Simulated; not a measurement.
# Charge states of Ni_Si in SiC

Ni on a Si site (Ni_Si) in SiC (P6₃mc), in a supercell of 108 atoms, by r²SCAN. Formation energies are given with chemical potentials of the pure elements. For Si that is the Si-rich limit. Other conditions shift all charge states alike, by an amount that depends on the compounds of Ni too. The solid line is the lowest formation energy, dotted lines continue each charge state, and the slope is the charge.

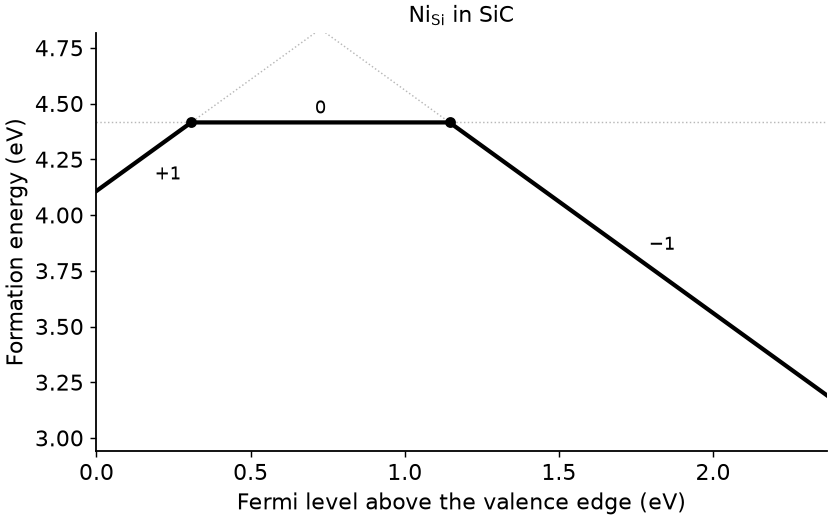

**Which charge state is the lowest with the Fermi level 0.5 eV above the valence edge, and what does the defect cost there?** 0, at 4.42 eV.

**Where is the level ε(0/−1)?** 1.15 eV above the valence edge, which is 1.22 eV below the conduction edge.

Charge states from +1 to −1 were run. Charged states carry corrections for the periodic images and the potential's zero, of up to 0.16 eV. The gap is 2.37 eV in r²SCAN, as a rule still less than the measured one. The chemical potential of Ni is that of the pure element; where a compound with the host's elements holds it more firmly, the true limit is lower, which raises all these energies alike and leaves the levels alone.

Unless a measurement is named, the values are calculated.

Wall times in the study that this comes from, which may hold more runs than are used here, all on 4 threads of Intel Xeon 6975P-C (Granite Rapids), shared host:

| run | level | formula | atoms | charge | k-mesh | cutoff | runs | wall time |
| --- | --- | --- | --- | --- | --- | --- | --- | --- |
| relaxation of atoms | r2SCAN, spin-polarised | Si53NiC54 | 108 | -1 | 1×1×1 | 500 eV | 1 | 7.7 min |
| relaxation of atoms | r2SCAN | Si53NiC54 | 108 | 0 | 1×1×1 | 500 eV | 1 | 3 min |
| relaxation of atoms | r2SCAN, spin-polarised | Si53NiC54 | 108 | 0 | 1×1×1 | 500 eV | 1 | 5.9 min |
| relaxation of atoms | r2SCAN, spin-polarised | Si53NiC54 | 108 | +1 | 1×1×1 | 500 eV | 1 | 5.7 min |
| relaxation of atoms and bands | r2SCAN | SiC | 12 | 0 | 3×3×1 | 500 eV | 1 | 46 s |
| SCF and fields at the nuclei, from a saved state | r2SCAN, spin-polarised | Si53NiC54 | 108 | -1 | 2×2×2 | 500 eV | 1 | 8.7 min |
| SCF, from a saved state | r2SCAN | Si53NiC54 | 108 | 0 | 2×2×2 | 500 eV | 3 | 1.9 to 2.9 min each |
| SCF and fields at the nuclei, from a saved state | r2SCAN, spin-polarised | Si53NiC54 | 108 | 0 | 2×2×2 | 500 eV | 1 | 6.1 min |
| SCF and fields at the nuclei, from a saved state | r2SCAN, spin-polarised | Si53NiC54 | 108 | +1 | 2×2×2 | 500 eV | 1 | 7.6 min |
| SCF and bands | r2SCAN | SiC | 12 | 0 | 6×6×2 | 500 eV | 1 | 46 s |
| place-levels (post-processing) | r2SCAN | Si53NiC54 | 108 | 0 | – | – | 1 | 0.55 s |

Each time is that of one step. Some steps read the files of earlier runs, which need not all be listed here.
